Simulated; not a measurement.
# C_B in BP (F-43m), charge −1, part 2 of 2

Wanted: the geometry of C_B at charge −1 in BP (F-43m), and the states that it brings. We take a cell of 54 host atoms with 1 B taken out and 1 C put in.

Plane-wave PAW DFT, r2SCAN; relaxation and single points of a defect supercell at fixed charge in a uniform background.

So far: Starting point; Relaxation, r2SCAN.

## Step 3: Single point

Level of this step: plane-wave PAW DFT, r2SCAN; single point of a charged defect supercell on the structure relaxed with r2SCAN; PAW set soft_1.

This run also reports how far each state near the gap is spread, and the spin density at the nuclei.

Contents of qm1_M2.point/input.yaml:

```yaml
crystal:
  checkpoint: "../qm1_M2.relax.run"
  host: checkpoint
total_charge: -1
basis:
  ecutwfc: 500
  xc_grid: 2
hamiltonian:
  xc: r2scan
  pseudopotentials: { kind: paw, paw: { folder: soft_1 } }
kpoints:
  mp_grid: { grid: [2, 2, 2], shift: [0.5, 0.5, 0.5] }
magnetization:
  spin_polarized: true
  initial_magnetization: 2
  spin_locking: { lock_magnetization: hard }
scf:
  occupations: { method: fixed }
  max_iter: 60
output:
  forces: true
  eigenvalues: true
  charged_corrections:
    epsilon: 9.31
    static_epsilon: 9.42
    defect_position: [0.666667, 0.333333, 0.666667]
  eigenstates: { localisation: true }
  populations: true
  efg: {}
  band_densities: [{ bands: [v1, v1] }, { bands: [c1, c1] }]
  write_density: true
  write_potential: true
  volumetric_format: npy
checkpoint:
  read: "../qm1_M2.relax.run"
  write: "../qm1_M2.point.run"
  compress: false
  write_wavefunctions: false
  write_every: 100000
```

Launch:

```bash
$ dft run input.yaml --threads 4 --pin off --max-ram 7536MiB --backend cpu --events-out ev --progress --plain --runs-dir out
```

Numbers of over 12 decimals in the logs are rounded to 6 here.

The program printed:

```text
[...]
crystal.checkpoint: the structure is that of <dir>, a `relax` run, at its step 5: its result, under r2scan at a charge of -1 e; 54 atoms read, 0 with a starting moment; crystal.structure_sha256 for this input is
[...]
Crystal: 54 atoms, lattice volume = 630.129 Å³
Basis set: ecut = 500 eV, 16049 PW (Γ), exchange–correlation on 144×144×144 points (8 copies of the dense FFT grid, shifted against one another)
Bands: 164, of which v1, the nominal top of the filled ones, is band 109 counted from 1 (108 counted from 0)
Symmetry: 1 space group operations
[...]
k-points: 4 of 8 (time reversal used)
[...]
Stability of the state it starts from, as read at its close in the collinear treatment: not read, because the mixer in use, unlike msr1, does not test its closes by its own steps (another_mixer); its run was given moments
Starting moments: Σ|m| = 2 μB on 54 of 54 sites; this step starts from the density that it was given
[...]
SCF iter   1: F=—  HF=-24831.471439 eV  |F-HF|=—  |Δ(HF+E_count)|=         —  Δρ=2.59e-7 (↑2.59e-7 ↓2.58e-7)  dr2=1.46e-9  dr2_τ=9.11e-12  dr2_m=1.27e-11  M=2.000 μB ∫|m|=2.038 μB  β_m=1.20  ethr=2.12e-12  ⟨swp⟩=3.5  Hψ=3094  notcnv=0
[...]
SCF iter   2: F=-24831.471439 eV  HF=-24831.471439 eV  |F-HF|=4.15e-10  |Δ(HF+E_count)|=  2.36e-10  Δρ=1.96e-7 (↑1.95e-7 ↓1.96e-7)  dr2=8.50e-10  dr2_τ=5.10e-12  dr2_m=1.52e-12  M=2.000 μB ∫|m|=2.038 μB  ethr=1.00e-12  ⟨swp⟩=7.4  Hψ=5386  notcnv=0
SCF 1 converged in 2 iterations: F = -24831.471439 eV  dr2 = 8.50e-10
[...]
this state was not tested for a lower state beside it, because the mixer in use, unlike msr1, does not test its closes by its own steps (another_mixer; see scf.mixing.algorithm and scf.lower_state_search)
SCF converged after 2 iterations
Magnetization: 2.0000 μB (110.0000 up, 108.0000 down)
Absolute magnetization: 2.0403 μB (∫|ρ↑−ρ↓|, with the PAW one-centre terms)
[...]
Per-site moments (μB) at R_I (Å): [(0.00667445, 0.809060), (0.00897934, 0.809028), (0.0056342, 0.809713), [... 51 left out ...]
Free energy (F): -24831.471439 eV
[...]
Internal energy: -24831.471439 eV  (E = F + TS)
E sigma→0 (E₀):  -24831.471439 eV
Fermi energy:    11.041649 (↑ 11.333337, ↓ 8.944408) eV
[...]
--- Forces (eV/Å), atoms counted from 1 ---
  atom   1  B      0.00229953     0.00109402     0.00006012
  atom   2  P     -0.00222765     0.00138982    -0.00065664
  [... 19 atoms left out ...]
  atom  22  P     -0.01473781    -0.01316666    -0.01225206
  [... 1 atom left out ...]
  atom  24  P     -0.00376597    -0.00507809     0.01129166
  atom  25  B     -0.00033805    -0.00356636     0.00037081
  [... 2 atoms left out ...]
  atom  28  P     -0.00187482     0.00775337    -0.00532674
  [... 6 atoms left out ...]
  atom  35  B     -0.00289077    -0.00170600     0.00130523
  [... 1 atom left out ...]
  atom  37  B     -0.00075655    -0.00019136    -0.00136156
  [... 2 atoms left out ...]
  atom  40  P      0.00780445    -0.00200976    -0.00416338
  [... 2 atoms left out ...]
  atom  43  B     -0.00061474     0.00355667    -0.00138275
  [... 3 atoms left out ...]
  atom  47  C      0.01444137     0.01311913     0.01401366
  [... 3 atoms left out ...]
  atom  51  B     -0.00405091    -0.00023936     0.00105960
  [... 3 atoms left out ...]
  max |Σ_I F_I| component: 3.27e-3 eV/Å
--- PAW observables at the nuclei: V_zz in 10²¹ V/m², potentials from the cell's mean, atoms counted from 1 ---
  [... 42 lines on atoms farther from the defect left out ...]
  atom  22  P  V_zz =    +6.493781   η = 0.0072   by run symmetry: allowed
            electrostatic potential = -1494.621720 V   contact ρ = 16085.534888 e/Å³   contact ρ_s (e/Å³): all electrons +1.365070, valence +1.321950
  [... 2 lines on atoms farther from the defect left out ...]
  atom  24  P  V_zz =    +6.406050   η = 0.0183   by run symmetry: allowed
[...]
atom  25  B  V_zz =    +0.136655   η = 0.5635   by run symmetry: allowed
[...]
atom  28  P  V_zz =    +6.330754   η = 0.0036   by run symmetry: allowed
[...]
atom  35  B  V_zz =    +0.146305   η = 0.5292   by run symmetry: allowed
[...]
atom  37  B  V_zz =    +0.135160   η = 0.6046   by run symmetry: allowed
[...]
atom  40  P  V_zz =    +6.315224   η = 0.0028   by run symmetry: allowed
[...]
atom  43  B  V_zz =    +0.138035   η = 0.1314   by run symmetry: allowed
[...]
atom  47  C  V_zz =    -0.095346   η = 0.2671   by run symmetry: allowed
[...]
atom  51  B  V_zz =    +0.139991   η = 0.6472   by run symmetry: allowed
[...]
--- Charged-cell corrections in eV (Makov–Payne, q = -1.000 e, ε = 9.310 of the electrons, 9.420 with the ions) ---
[...]
E_corr1          = +0.260537  (monopole, q²α_M/2εL)
  F Makov-Payne    = n/a  (the rows are of the electrons' constant alone; dft place-levels tells what screens the charge)
[...]
--- Band table (eV; the first three rows and the last of 8) ---
[...]
[... further k-points left out ...]
--- Löwdin populations: 54 sites ---
  site symbol       q [e]    m [muB]
     0      B      3.6553     0.0209
     1      P      4.3192     0.0241
  [... 19 atoms left out ...]
    21      P      4.2748     0.1439
  [... 1 atom left out ...]
    23      P      4.2348     0.0898
    24      B      3.6539     0.0205
  [... 2 atoms left out ...]
    27      P      4.2288     0.0858
  [... 6 atoms left out ...]
    34      B      3.6547     0.0225
  [... 1 atom left out ...]
    36      B      3.6539     0.0201
  [... 2 atoms left out ...]
    39      P      4.2275     0.0850
  [... 2 atoms left out ...]
    42      B      3.6596     0.0261
  [... 3 atoms left out ...]
    46      C      4.7019     0.2278
  [... 3 atoms left out ...]
    50      B      3.6554     0.0230
  [... 3 atoms left out ...]
  spilling = 0.009526 (of n_electrons = 218.000000)
--- Band densities, each state counted as filled ---
  window                                       electrons  max residual (eV)  cut levels
  bands: [v1, v1]                    1.000000 + 1.000000             1.6e-5           0
  bands: [c1, c1]                    1.000000 + 1.000000             1.4e-5           0
```

Run time: 53 s. Hardware: 4 threads of Intel Xeon Platinum 8259CL at 2.50GHz (Skylake/Cascade Lake), shared host; peak memory 3 GiB.

States next to the filling edge at the first k-point, on the run's own zero (eigenstates.tsv). The participation number counts the atoms that a state is spread over, of 54; bands count from 0.

```
spin  band  energy (eV)  occupation  participation  largest share on  share
down   102        7.680        1.00           46.7                B9   0.03
down   103        8.000        1.00           51.6               B11   0.02
down   104        8.005        1.00           51.7               B43   0.02
down   105        8.193        1.00           52.3               B19   0.02
down   106        8.938        1.00           52.0               B15   0.02
down   107        8.944        1.00           52.1                B1   0.02
down   108       10.750        0.00           32.7               C47   0.08
down   109       11.026        0.00           53.2               P24   0.03
down   110       11.029        0.00           53.3               P40   0.02
down   111       11.191        0.00           46.7               C47   0.05
down   112       11.397        0.00           50.8               P40   0.03
  up   104        7.970        1.00           51.5                B3   0.02
  up   105        8.148        1.00           52.0               B19   0.02
  up   106        8.909        1.00           51.9               B15   0.02
  up   107        8.910        1.00           51.9                B1   0.02
  up   108       10.489        1.00           27.5               C47   0.09
  up   109       10.924        1.00           52.3               P24   0.03
  up   110       10.952        0.00           52.7               P40   0.03
  up   111       11.063        0.00           43.8               C47   0.06
  up   112       11.306        0.00           49.3               P24   0.04
  up   113       11.324        0.00           49.6               P40   0.03
  up   114       11.465        0.00           48.3                P8   0.03
```

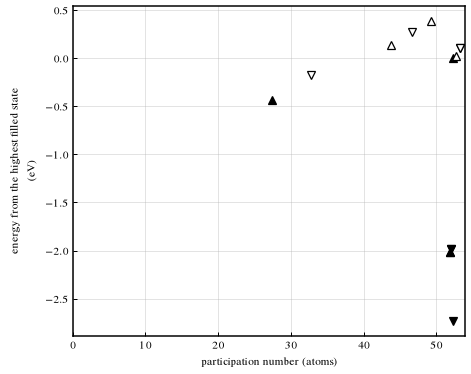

States next to the filling edge at the first k-point: energy against spread. Filled marks are occupied, open marks empty; triangles up and down are the spins.

Under r2SCAN at the first k-point of a 2×2×2 shifted mesh, the highest filled state is spin up, spread over 52 of 54 atoms, and the lowest empty one, 0.17 eV below it, is spin down, spread over 33 of 54 atoms.

Valence electrons by atom (Löwdin), nearest atoms first, with the excess over far atoms of the same element, which can also hold differences between inequivalent host sites (the log counts sites from 0):

```
atom  distance from the centre (Å)  electrons  excess
 C47                          0.03      4.702       -
 P28                          1.94      4.229  -0.087
 P24                          1.94      4.235  -0.081
 P40                          1.94      4.228  -0.088
 P22                          1.98      4.275  -0.041
 B35                          3.19      3.655   0.000
 B25                          3.19      3.654  -0.001
 B51                          3.19      3.655   0.000
```

The largest moments in the atoms' spheres: C47 0.13, P22 0.05, P24 0.03, P28 0.03, P40 0.03, P20 0.01 μB.

Contact couplings A = (2/3) μ0 ge μB gN μN ρs / (2S h), for each element's most abundant magnetic isotope:

```
atom  isotope  distance from the centre (Å)  contact spin density (e/Å³)  A (MHz)
 C47      13C                          0.03                         3.28    272.9
 P22      31P                          1.98                         1.37    183.2
 P24      31P                          1.94                        0.860    115.4
 P28      31P                          1.94                        0.687     92.1
 P40      31P                          1.94                        0.652     87.6
 P20      31P                          4.94                        0.470     63.1
 P34      31P                          4.94                        0.426     57.2
  P4      31P                          4.94                        0.415     55.6
 P16      31P                          4.94                        0.380     51.0
 P48      31P                          5.89                        0.375     50.4
```

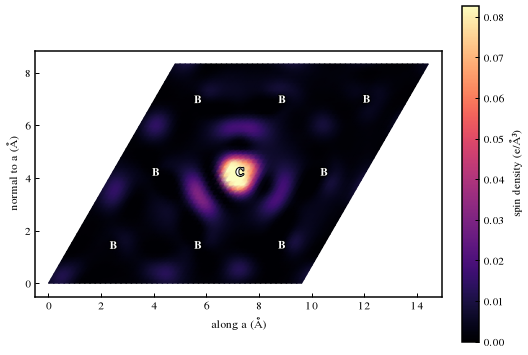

Spin density in the ac plane at fractional y = 0.333, through the centre, with atoms of B and C within 0.45 Å of it.

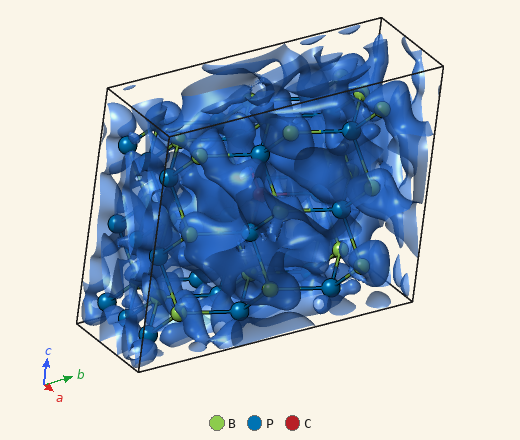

Surface of spin density = 0.0029 e/Å³, which holds about 70 % of the integral of its size.

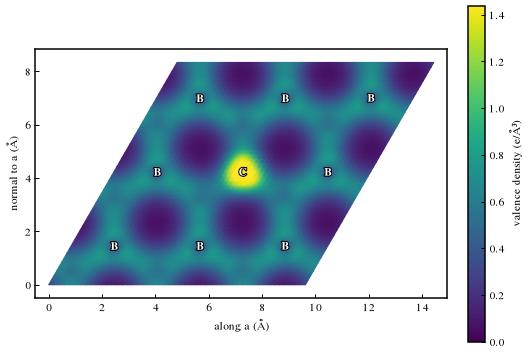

Valence density in the ac plane at fractional y = 0.333, through the centre, with atoms of B and C within 0.45 Å of it. It is the smooth field of the valence electrons, not physical close to the nuclei.

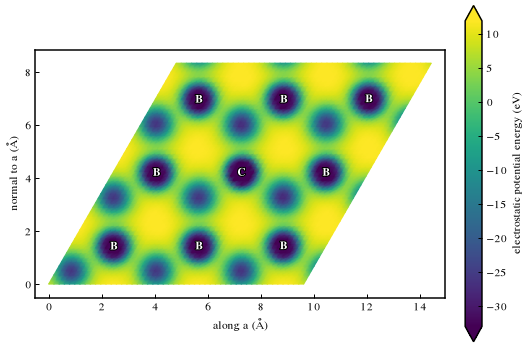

Electrostatic potential energy in the ac plane at fractional y = 0.333, through the centre, with atoms of B and C within 0.45 Å of it. With pseudopotentials it is smooth inside the atoms' cores, unlike the true potential.

From the caveats of place-levels on the r2SCAN run of this state at a 2×2×2 shifted mesh, each cut to its opening words:

- charge −1 (2 μB): it parts from the run at its places by a charge that spreads by about 1.8 Å along one vector (1.4 Å or more is wide), by its potential at epsilon 9.31, taken [...]
- charge −1 (2 μB): its alignment with the host at atomic sites is doubtful: the mean over the far sites moves by -0.0758 eV from their farther parts to their nearer, more than [...]
- charge −1 (2 μB): its moments are held at its close (magnetization.spin_locking), by a field of 0.233 eV a Bohr magneton, and its energy and levels are of the state that this [...]
- charge −1 (2 μB): filled levels lie above empty ones at the fixed electron count
- charge −1 (2 μB): flagged: stability check not made

## Step 4: Summary of results

| Quantity | Value |
| --- | --- |
| charge | −1 |
| total moment | 2.00 μB, locked in the input |
| energy over the lowest state of this charge, uncorrected | 0.51 eV |
| energy gained in the first finished relaxation of this state as set up | 1.40 eV, from the randomly displaced start |
| largest displacement from the ideal sites | 0.03 Å |
| neighbours of C47 | P 1.92, P 1.93, P 1.94, P 2.01, B 3.17, B 3.17, B 3.17, B 3.18, B 3.19, B 3.19, B 3.19, B 3.20, B 3.20, B 3.22 Å |
| move of C47 off its site | 0.03 Å |
| highest filled state at the first k-point | spin up, spread over 52 of 54 atoms |
| lowest empty state at the first k-point | 0.17 eV below it, spin down, spread over 33 of 54 atoms |

**Reading.** At charge −1 the cell relaxes by 1.40 eV from its start (a figure that depends in part on that start) in its first finished relaxation; after the last one (r2SCAN) atoms stand up to 0.03 Å from the ideal sites; at the first k-point the highest filled state is spread over 52 of 54 atoms and the lowest empty one lies 0.17 eV below it. place-levels (r2SCAN) holds charge −1 at 0 μB (lowest) and 2 μB (0.52 eV over the lowest), and puts (0/−1) at 1.45 eV (with band filling) above the valence top, with a gap of 1.41 eV. Another run of this charge, with another spin or start, lies 0.51 eV lower under r2SCAN at a 2×2×2 shifted mesh, so this is not the ground state. The energy fell by 1.402 eV from the randomly displaced start; against the sites as typed, C47 ends farthest off, by 0.03 Å, once the mean shift is taken out. Under r2SCAN the spin or a carrier reads as spread out; as far as it is, those hyperfine couplings shrink as the cell grows and aren't those of a centre alone. Limits: r2SCAN makes the gap too small and tends to spread out bound carriers.

[Logs are printed without paths, hosts, clocks, repeated set-up lines and the standing remarks that a program may print on its own settings, such as how far it seeks lower states.]

[Hosts, paths, dates, database ids (printed as entryN), source tags and the programs' standing remarks are cut or masked in the printed files.]

[A defect's name tells the site on which it was built; relaxed atoms can leave that site.]

[For some hosts the program warned that the k-mesh of the response run may be too coarse for force constants and the static dielectric constant; such warnings are not shown here.]
